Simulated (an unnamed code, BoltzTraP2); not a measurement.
# GaAs: deformation potentials from strained cells

What does a small strain do to the gap and valleys of GaAs?

Main program and level: unnamed code; DFT LDA, scalar-relativistic, plane waves, PAW.

**What experiment says.**

“Evidence of valence band perturbations in GaAsN/GaAs(001): A combined variable-angle spectroscopic ellipsometry and modulated photoreflectance investigation” (2008, arxiv:0805.2212) reports for GaAs, zincblende, by variable-angle spectroscopic ellipsometry, parametric critical-point fit (semi-insulating GaAs(001) reference substrate with native oxide, 300 K): band gap (direct gap E0 at Gamma from ellipsometry) 1.412 ± 0.01 eV.

## 1. The starting structure

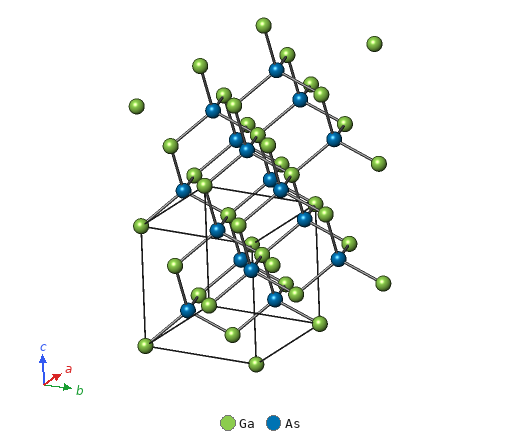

The starting structure, seen from a free direction (gallium green, arsenic blue). 2×1×2 cells are drawn. This picture shows the conventional cell, with its axes. Bonds to atoms that aren't drawn are left out. Some periodic images of atoms are drawn too.

Coordinates:

```cif
data_structure
_symmetry_space_group_name_H-M 'F-43m'
_symmetry_Int_Tables_number 216
_cell_length_a 5.6537
_cell_length_b 5.6537
_cell_length_c 5.6537
_cell_angle_alpha 90.000
_cell_angle_beta 90.000
_cell_angle_gamma 90.000
_cell_volume 180.72
loop_
_atom_site_label
_atom_site_type_symbol
_atom_site_symmetry_multiplicity
_atom_site_Wyckoff_symbol
_atom_site_fract_x
_atom_site_fract_y
_atom_site_fract_z
_atom_site_occupancy
Ga1 Ga 4 a 0.00000 0.00000 0.00000 1
As1 As 4 c 0.25000 0.25000 0.25000 1
```

## 2. The cell as tabulated

The cell keeps its given size, so that the results do not carry the functional's error in volume. Symmetry or small forces leave the ions in place.

input.yaml

```yaml
crystal:
  lattice:
    - [0.0, 2.82685, 2.82685]
    - [2.82685, 0.0, 2.82685]
    - [2.82685, 2.82685, 0.0]
  atoms:
    - { symbol: Ga, position: [0.0, 0.0, 0.0] }
    - { symbol: As, position: [0.75, 0.75, 0.75] }
kpoints:
  mp_grid: { grid: [12, 12, 12] }
hamiltonian:
  xc: lda
scf:
  occupations: { method: gaussian, width: 0.01 }
output:
  forces: true
  stress: true
  eigenvalues: true
  populations: true
```

Command:

```sh
$ dft run input.yaml --threads 4 --pin off --max-ram 9216MiB --backend cpu --events-out ev --progress --plain --runs-dir out
```

Numbers of over 12 decimals in the logs are rounded to 6 here.

Log:

```text
Engine: dft, x86_64-unknown-linux-gnu
Pseudopotentials: kind: paw
Pseudopotential: Ga, paw, valence charge 13, recommended cutoff 420 eV (normal), Ga.paw
Pseudopotential: As, paw, valence charge 15, recommended cutoff 420 eV (normal), As.paw
Functional definition: SPW92
  exchange = slater_x
  correlation = pw_c
Crystal: 2 atoms, lattice volume = 45.179 Å³
Basis set: ecut = 420 eV, 893 PW (Γ)
[...]
k-point 1: bands = [... 10 lower, -4.8321, 6.5788, 7.7549, 7.7549, 9.0736, 11.6924, 11.7259, 11.7259]
  k-point 2: bands = [... 10 lower, -4.5944, 5.0875, 7.4870, 7.4870, 9.3547, 12.1036, 12.1036, 12.4426]
  k-point 71: bands = [... 10 lower, -2.3662, 1.1830, 4.3144, 4.5048, 12.4038, 12.5063, 13.1695, 13.8248]
--- Löwdin populations: 2 sites ---
  site symbol       q [e]
     0     Ga     12.9685
     1     As     14.9915
  spilling = 0.001430 (of n_electrons = 28.000000)
[key lines of the parts left out:]
SCF converged after 6 iterations
Free energy (F): -8481.290361 eV
Fermi energy:    8.011633 eV
P = ⅓ Tr σ = -1.8766 GPa (-18.766 kbar)
```

Wall time 1.3 s (4 threads of Intel Xeon Platinum 8375C at 2.90GHz (Ice Lake), shared host); peak memory 0.46 GiB; 4.3 s of CPU time.

This step gave:

```yaml
free_energy: -8481.2904 eV
pressure: -1.877 GPa
energy_per_atom: -4240.6452 eV
volume_per_atom: 22.59 Å³
vbm_k: 0, 0, 0
cbm_k: 0, 0, 0
gap_on_the_ground_state_mesh: 0.2848 eV
direct_gap_on_the_ground_state_mesh: 0.2848 eV
```

The run ends at a pressure of -1.88 GPa.

## 3. Effective masses

The curvature is taken from levels at small steps around each extremum, in 13 directions and at two step lengths.

input.yaml, the sections that differ from step 2:

```yaml
scf:
  occupations: { method: gaussian, width: 0.01 }
  n_extra_bands: 8
output:
  eigenvalues: true
  eigenstates:
    kpoints:
      - [0.0, 0.0, 0.0]
      - [0.0, 0.003599257, 0.003599257]
      - [0.003599257, 0.0, 0.003599257]
      - [0.003599257, 0.003599257, 0.0]
      - [0.002545059, 0.002545059, 0.005090118]
      - [-0.002545059, 0.002545059, 0.0]
      - [0.002545059, 0.005090118, 0.002545059]
      - [-0.002545059, 0.0, 0.002545059]
      [... 151 more points cut here ...]
checkpoint:
  read: start.run
  write: ck
  compress: false
  write_wavefunctions: false
  write_every: 100000
# crystal, kpoints, hamiltonian: as in step 2
```

Log:

```text
[...]
Crystal: 2 atoms, lattice volume = 45.179 Å³
Basis set: ecut = 420 eV, 893 PW (Γ)
Bands: 22, of which v1, the nominal top of the filled ones, is band 14 counted from 1 (13 counted from 0)
Symmetry: 24 space group operations
[...]
k-points: 72 of 1728 (time reversal used)
[...]
--- Band table (eV; the first three rows and the last of 72) ---
  k-point 0: bands = [... 10 lower, -4.9137, 7.8690, 7.8690, 7.8690, 8.1538, 11.5571, 11.5571, 11.5571, ... 4 higher]
  k-point 1: bands = [... 10 lower, -4.8321, 6.5788, 7.7549, 7.7549, 9.0736, 11.6924, 11.7259, 11.7259, ... 4 higher]
  k-point 2: bands = [... 10 lower, -4.5944, 5.0875, 7.4870, 7.4870, 9.3547, 12.1036, 12.1036, 12.4426, ... 4 higher]
  k-point 71: bands = [... 10 lower, -2.3662, 1.1830, 4.3144, 4.5048, 12.4038, 12.5063, 13.1695, 13.8248, ... 4 higher]
[key lines of the parts left out:]
SCF converged after 3 iterations
Free energy (F): -8481.290361 eV
Fermi energy:    8.011621 eV
```

Run time: 2.7 s. Hardware: 4 threads; peak memory 0.46 GiB; 9.8 s of CPU time.

This step gave:

* gap: 0.2848 eV
* least direct gap at the extrema: 0.2848 eV

Principal masses from central differences at 0.008 and 0.03 1/Å; none where several bands meet, where no mass tensor could be fitted or where the gap at the point is too small for a parabola. Band extrema:

```csv
band,point,k1,k2,k3,valleys in the zone,degeneracy,E - E_VBM (eV),direct gap there (eV),m1 (m_e),m2 (m_e),m3 (m_e),DOS mass of one valley (m_e),conductivity mass (m_e),non-parabolicity (1/eV)
conduction,Γ,0,0,0,1,1,0.2848,0.2848,0.0175,0.0175,0.0175,0.0175,0.0175,3.2
conduction,L,0,0,-0.5,4,1,0.8478,1.991,0.0965,0.0965,1.72,0.252,0.141,0.48
valence,Γ,0,0,0,1,3,0,0.2848,-,-,-,-,-,-
```

The refined gap is 0.285 eV, within a few meV of the value on the ground-state mesh. The valence top is threefold here, which spin–orbit coupling would split.

## 4. Strained cell: uniform, +0.5 %

Uniform scaling of the cell gives the volume potentials and the stiffness against it.

The cell differs from the one that the last finished run ended in (a 3.998 → 4.018 Å, b 3.998 → 4.018 Å, c 3.998 → 4.018 Å).

input.yaml

```yaml
crystal:
  lattice:
    - [0.0, 2.84098425, 2.84098425]
    - [2.84098425, 0.0, 2.84098425]
    - [2.84098425, 2.84098425, 0.0]
  atoms:
    - { symbol: Ga, position: [0.0, 0.0, 0.0] }
    - { symbol: As, position: [0.75, 0.75, 0.75] }
kpoints:
  mp_grid: { grid: [8, 8, 8] }
hamiltonian:
  xc: lda
scf:
  occupations: { method: gaussian, width: 0.01 }
  n_extra_bands: 8
output:
  forces: true
  stress: true
  eigenvalues: true
  eigenstates:
    kpoints:
      - [0.0, 0.0, 0.0]
      - [0.0, 0.5, 0.0]
      - [0.5, 0.0, 0.0]
      - [0.0, 0.0, 0.5]
      - [0.5, 0.5, 0.5]
      - [0.0, 0.0, 0.0]
  write_potential: true
  volumetric_format: npy
```

Log:

```text
[...]
Crystal: 2 atoms, lattice volume = 45.860 Å³
Basis set: ecut = 420 eV, 893 PW (Γ)
Bands: 22, of which v1, the nominal top of the filled ones, is band 14 counted from 1 (13 counted from 0)
Symmetry: 24 space group operations
[...]
k-points: 29 of 512 (time reversal used)
[...]
k-point 0: bands = [... 10 lower, -5.0068, 7.6705, 7.6705, 7.6705, 7.8432, 11.3514, 11.3514, 11.3514, ... 4 higher]
  k-point 1: bands = [... 10 lower, -4.8289, 5.6215, 7.4387, 7.4387, 9.0411, 11.6924, 11.6924, 11.7473, ... 4 higher]
  k-point 2: bands = [... 10 lower, -4.3324, 3.4959, 7.0044, 7.0044, 8.9230, 12.2051, 12.2051, 13.4123, ... 4 higher]
  k-point 28: bands = [... 10 lower, -2.5272, 1.0447, 4.1844, 4.3741, 12.1335, 12.2966, 12.9194, 13.6163, ... 4 higher]
[key lines of the parts left out:]
SCF converged after 6 iterations
Free energy (F): -8481.274715 eV
Fermi energy:    7.757177 eV
P = ⅓ Tr σ = -2.8536 GPa (-28.536 kbar)
```

Run time: 0.93 s. Hardware: 4 threads; peak memory 0.41 GiB; 2.8 s of CPU time.

From the run's Fermi level; bands 1 to 14 are filled. Levels at the listed points:

```csv
k1,k2,k3,band 12 (eV),band 13 (eV),band 14 (eV),band 15 (eV),band 16 (eV),band 17 (eV)
0,0,0,-0.0867,-0.0867,-0.0867,0.086,3.594,3.594
0,0.5,0,-6.698,-1.208,-1.208,0.718,4.502,4.502
0.5,0,0,-6.698,-1.208,-1.208,0.718,4.502,4.502
0,0,0.5,-6.698,-1.208,-1.208,0.718,4.502,4.502
0.5,0.5,0.5,-6.698,-1.208,-1.208,0.718,4.502,4.502
0,0,0,-0.0867,-0.0867,-0.0867,0.086,3.594,3.594
```

The pressure is -2.85 GPa.

The run ends at a pressure of -2.85 GPa.

## 5. Strained cell: uniform, -0.5 %

The same strain reversed: the difference of the two runs gives the linear term.

The cell differs from the one that the last finished run ended in (a 4.018 → 3.978 Å, b 4.018 → 3.978 Å, c 4.018 → 3.978 Å).

Edit input.yaml of step 4 so:

```diff
@@ -2,5 +2,5 @@
   lattice:
-    - [0.0, 2.84098425, 2.84098425]
-    - [2.84098425, 0.0, 2.84098425]
-    - [2.84098425, 2.84098425, 0.0]
+    - [0.0, 2.81271575, 2.81271575]
+    - [2.81271575, 0.0, 2.81271575]
+    - [2.81271575, 2.81271575, 0.0]
   atoms:
```

Log:

```text
[...]
Crystal: 2 atoms, lattice volume = 44.505 Å³
Basis set: ecut = 420 eV, 893 PW (Γ)
Bands: 22, of which v1, the nominal top of the filled ones, is band 14 counted from 1 (13 counted from 0)
Symmetry: 24 space group operations
[...]
k-points: 29 of 512 (time reversal used)
[...]
k-point 0: bands = [... 10 lower, -4.8145, 8.0770, 8.0770, 8.0770, 8.4730, 11.7672, 11.7672, 11.7672, ... 4 higher]
  k-point 1: bands = [... 10 lower, -4.6284, 6.0486, 7.8340, 7.8340, 9.5877, 12.1218, 12.1218, 12.2131, ... 4 higher]
  k-point 2: bands = [... 10 lower, -4.1086, 3.8464, 7.3818, 7.3818, 9.4272, 12.6449, 12.6449, 13.9641, ... 4 higher]
  k-point 28: bands = [... 10 lower, -2.1959, 1.3252, 4.4503, 4.6407, 12.6819, 12.7222, 13.4247, 14.0384, ... 4 higher]
[key lines of the parts left out:]
SCF converged after 6 iterations
Free energy (F): -8481.290796 eV
Fermi energy:    8.275175 eV
P = ⅓ Tr σ = -0.8867 GPa (-8.867 kbar)
```

The job ended after 0.9 s (4 threads; peak memory 0.41 GiB).

From the run's Fermi level; bands 1 to 14 are filled. Levels at the listed points:

```csv
k1,k2,k3,band 12 (eV),band 13 (eV),band 14 (eV),band 15 (eV),band 16 (eV),band 17 (eV)
0,0,0,-0.1981,-0.1981,-0.1981,0.1979,3.492,3.492
0,0.5,0,-6.971,-1.365,-1.365,0.6901,4.403,4.403
0.5,0,0,-6.971,-1.365,-1.365,0.6901,4.403,4.403
0,0,0.5,-6.971,-1.365,-1.365,0.6901,4.403,4.403
0.5,0.5,0.5,-6.971,-1.365,-1.365,0.6901,4.403,4.403
0,0,0,-0.1981,-0.1981,-0.1981,0.1979,3.492,3.492
```

The pressure is -0.89 GPa.

The run ends at a pressure of -0.89 GPa.

## 6. Strained cell: along z, +0.5 %

A stretch along z lowers the symmetry: it can split degenerate edges and shift valleys on the z axis against those on x and y.

The cell differs from the one that the last finished run ended in (a 3.978 → 4.008 Å, b 3.978 → 4.008 Å, c 3.978 → 3.998 Å).

Edit input.yaml of step 5 so:

```diff
@@ -2,5 +2,5 @@
   lattice:
-    - [0.0, 2.81271575, 2.81271575]
-    - [2.81271575, 0.0, 2.81271575]
-    - [2.81271575, 2.81271575, 0.0]
+    - [0.0, 2.82685, 2.84098425]
+    - [2.82685, 0.0, 2.84098425]
+    - [2.82685, 2.82685, 0.0]
   atoms:
```

Log:

```text
[...]
Crystal: 2 atoms, lattice volume = 45.405 Å³
Basis set: ecut = 420 eV, 893 PW (Γ)
Bands: 22, of which v1, the nominal top of the filled ones, is band 14 counted from 1 (13 counted from 0)
Symmetry: 8 space group operations
[...]
k-points: 59 of 512 (time reversal used)
[...]
k-point 0: bands = [... 10 lower, -4.9433, 7.7850, 7.8138, 7.8138, 8.0504, 11.4840, 11.4840, 11.4977, ... 4 higher]
  k-point 1: bands = [... 10 lower, -4.7628, 5.7626, 7.5572, 7.5803, 9.2207, 11.8307, 11.8333, 11.9044, ... 4 higher]
  k-point 2: bands = [... 10 lower, -4.2586, 3.6116, 7.1130, 7.1441, 9.0888, 12.3449, 12.3550, 13.5941, ... 4 higher]
  k-point 58: bands = [... 10 lower, -2.4863, 0.9338, 5.1593, 5.1593, 9.1828, 9.3940, 17.8053, 17.8053, ... 4 higher]
[key lines of the parts left out:]
SCF converged after 6 iterations
Free energy (F): -8481.281813 eV
Fermi energy:    7.932250 eV
P = ⅓ Tr σ = -2.2317 GPa (-22.317 kbar)
```

Run time: 1.5 s. Hardware: 4 threads; peak memory 0.46 GiB; 5.1 s of CPU time.

From the run's Fermi level; bands 1 to 14 are filled. Levels at the listed points:

| k1 | k2 | k3 | band 12 (eV) | band 13 (eV) | band 14 (eV) | band 15 (eV) | band 16 (eV) | band 17 (eV) |
| --- | --- | --- | --- | --- | --- | --- | --- | --- |
| 0 | 0 | 0 | -0.1472 | -0.1185 | -0.1185 | 0.1182 | 3.552 | 3.552 |
| 0 | 0.5 | 0 | -6.792 | -1.285 | -1.244 | 0.7037 | 4.448 | 4.482 |
| 0.5 | 0 | 0 | -6.792 | -1.285 | -1.244 | 0.7037 | 4.448 | 4.482 |
| 0 | 0 | 0.5 | -6.792 | -1.285 | -1.244 | 0.7037 | 4.448 | 4.482 |
| 0.5 | 0.5 | 0.5 | -6.792 | -1.285 | -1.244 | 0.7037 | 4.448 | 4.482 |
| 0 | 0 | 0 | -0.1472 | -0.1185 | -0.1185 | 0.1182 | 3.552 | 3.552 |

The run ends at a pressure of -2.23 GPa.

## 7. Strained cell: along z, -0.5 %

The same strain reversed: the difference of the two runs gives the linear term.

The cell differs from the one that the last finished run ended in (a 4.008 → 3.988 Å, b 4.008 → 3.988 Å, γ 59.8 → 60.2°).

Edit input.yaml of step 6 so:

```diff
@@ -2,4 +2,4 @@
   lattice:
-    - [0.0, 2.82685, 2.84098425]
-    - [2.82685, 0.0, 2.84098425]
+    - [0.0, 2.82685, 2.81271575]
+    - [2.82685, 0.0, 2.81271575]
     - [2.82685, 2.82685, 0.0]
```

Log:

```text
[...]
Crystal: 2 atoms, lattice volume = 44.953 Å³
Basis set: ecut = 420 eV, 893 PW (Γ)
Bands: 22, of which v1, the nominal top of the filled ones, is band 14 counted from 1 (13 counted from 0)
Symmetry: 8 space group operations
[...]
k-points: 59 of 512 (time reversal used)
[...]
k-point 0: bands = [... 10 lower, -4.8792, 7.9302, 7.9302, 7.9588, 8.2604, 11.6180, 11.6317, 11.6317, ... 4 higher]
  k-point 1: bands = [... 10 lower, -4.6959, 5.9050, 7.6889, 7.7121, 9.4029, 11.9705, 11.9804, 12.0588, ... 4 higher]
  k-point 2: bands = [... 10 lower, -4.1840, 3.7284, 7.2387, 7.2700, 9.2568, 12.4915, 12.5016, 13.7781, ... 4 higher]
  k-point 58: bands = [... 10 lower, -2.3537, 1.0633, 5.2155, 5.2155, 9.2598, 9.4627, 18.0239, 18.0239, ... 4 higher]
[key lines of the parts left out:]
SCF converged after 6 iterations
Free energy (F): -8481.287192 eV
Fermi energy:    8.109588 eV
P = ⅓ Tr σ = -1.5764 GPa (-15.764 kbar)
```

Run time: 1.4 s. Hardware: 4 threads; peak memory 0.46 GiB; 4.8 s of CPU time.

From the run's Fermi level; bands 1 to 14 are filled. Levels at the listed points:

```
 k1   k2   k3  band 12 (eV)  band 13 (eV)  band 14 (eV)  band 15 (eV)  band 16 (eV)  band 17 (eV)
  0    0    0       -0.1794       -0.1794       -0.1508        0.1508         3.508         3.522
  0  0.5    0        -6.887        -1.342        -1.301        0.6898          4.41         4.445
0.5    0    0        -6.887        -1.342        -1.301        0.6898          4.41         4.445
  0    0  0.5        -6.887        -1.342        -1.301        0.6898          4.41         4.445
0.5  0.5  0.5        -6.887        -1.342        -1.301        0.6898          4.41         4.445
  0    0    0       -0.1794       -0.1794       -0.1508        0.1508         3.508         3.522
```

The run ends at a pressure of -1.58 GPa.

## 8. Strained cell: shear along [111], +0.5 %

A shear along [111] gives the trigonal potential and C44. The ions follow it, since the sublattices can shift against each other.

The cell differs from the one that the last finished run ended in (a 3.988 → 4.018 Å, b 3.988 → 4.018 Å, c 3.998 → 4.018 Å, α 59.9 → 59.3°, β 59.9 → 59.3°, γ 60.2 → 59.3°).

input.yaml, the sections that differ from step 7:

```yaml
crystal:
  lattice:
    - [0.0282685, 2.84098425, 2.84098425]
    - [2.84098425, 0.0282685, 2.84098425]
    - [2.84098425, 2.84098425, 0.0282685]
  atoms:
    - { symbol: Ga, position: [0.0, 0.0, 0.0] }
    - { symbol: As, position: [0.75, 0.75, 0.75] }
relax:
  adjacent_minimum: "off"
  f_tol: 0.002
  max_steps: 30
# kpoints, hamiltonian, scf, output: as in step 7
```

Log:

```text
[...]
k-point 64: bands = [... 10 lower, -3.2124, 1.1586, 6.8013, 6.8013, 8.8590, 12.5379, 12.5379, 15.5230, ... 4 higher]
--- Relaxed structure (4 steps of the walk, 4 accepted, 0 SCFs on fresh bases) ---
  F+E_penalty+E_count = -8481.28254757 eV   max|allowed force component| = 7.890e-5 eV/Å
  atoms:
    - { symbol: Ga, position: [-0.000618726, -0.000618726, -0.000618726] }
    - { symbol: As, position: [0.750619, 0.750619, 0.750619] }
[key lines of the parts left out:]
SCF converged after 2 iterations
Free energy (F): -8481.282548 eV
Fermi energy:    8.031825 eV
P = ⅓ Tr σ = -1.8965 GPa (-18.965 kbar)
```

The job ended after 4.3 s (4 threads; peak memory 0.48 GiB; 15 s of CPU time).

From the run's Fermi level; bands 1 to 14 are filled. Levels at the listed points:

```csv
k1,k2,k3,band 12 (eV),band 13 (eV),band 14 (eV),band 15 (eV),band 16 (eV),band 17 (eV)
0,0,0,-0.2375,-0.1217,-0.1217,0.1214,3.426,3.583
0,0.5,0,-6.842,-1.355,-1.298,0.6397,4.381,4.446
0.5,0,0,-6.842,-1.355,-1.298,0.6397,4.381,4.446
0,0,0.5,-6.842,-1.355,-1.298,0.6397,4.381,4.446
0.5,0.5,0.5,-6.873,-1.23,-1.23,0.8272,4.506,4.506
0,0,0,-0.2375,-0.1217,-0.1217,0.1214,3.426,3.583
```

The relaxation ends 0.3 meV an atom lower, with a largest force component of 7.9e-5 eV/Å.

## 9. Strained cell: shear along [111], -0.5 %

The opposite sign, so that central differences cancel the even orders.

The cell differs from the one that the last finished run ended in (a 4.018 → 3.978 Å, b 4.018 → 3.978 Å, c 4.018 → 3.978 Å, α 59.3 → 60.7°, β 59.3 → 60.7°, γ 59.3 → 60.7°).

Edit input.yaml of step 8 so:

```diff
@@ -2,5 +2,5 @@
   lattice:
-    - [0.0282685, 2.84098425, 2.84098425]
-    - [2.84098425, 0.0282685, 2.84098425]
-    - [2.84098425, 2.84098425, 0.0282685]
+    - [-0.0282685, 2.81271575, 2.81271575]
+    - [2.81271575, -0.0282685, 2.81271575]
+    - [2.81271575, 2.81271575, -0.0282685]
   atoms:
```

Log:

```text
[...]
Crystal: 2 atoms, lattice volume = 45.176 Å³
Basis set: ecut = 420 eV, 887 PW (Γ)
Bands: 22, of which v1, the nominal top of the filled ones, is band 14 counted from 1 (13 counted from 0)
Symmetry: 6 space group operations
[...]
k-points: 65 of 512 (time reversal used)
[...]
k-point 64: bands = [... 10 lower, -3.0940, 1.2073, 6.6573, 6.6573, 8.5789, 12.3962, 12.3962, 15.3635, ... 4 higher]
--- Relaxed structure (4 steps of the walk, 4 accepted, 0 SCFs on fresh bases) ---
  F+E_penalty+E_count = -8481.28256175 eV   max|allowed force component| = 1.983e-4 eV/Å
  atoms:
    - { symbol: Ga, position: [0.000663721, 0.000663721, 0.000663721] }
    - { symbol: As, position: [0.749336, 0.749336, 0.749336] }
[key lines of the parts left out:]
SCF converged after 2 iterations
Free energy (F): -8481.282562 eV
Fermi energy:    8.047300 eV
P = ⅓ Tr σ = -1.8952 GPa (-18.952 kbar)
```

Run time: 4.2 s. Hardware: 4 threads; peak memory 0.49 GiB; 15 s of CPU time.

(Part 1 of 2 ends here.)

[Launcher and loader lines and one remark on files are left out of these logs.]

[Logs are printed without paths, hosts, clocks, repeated set-up lines and the standing remarks that a program may print on its own settings, such as how far it seeks lower states.]

[Hosts, paths, dates, database ids (printed as entryN), source tags and the programs' standing remarks are cut or masked in the printed files.]
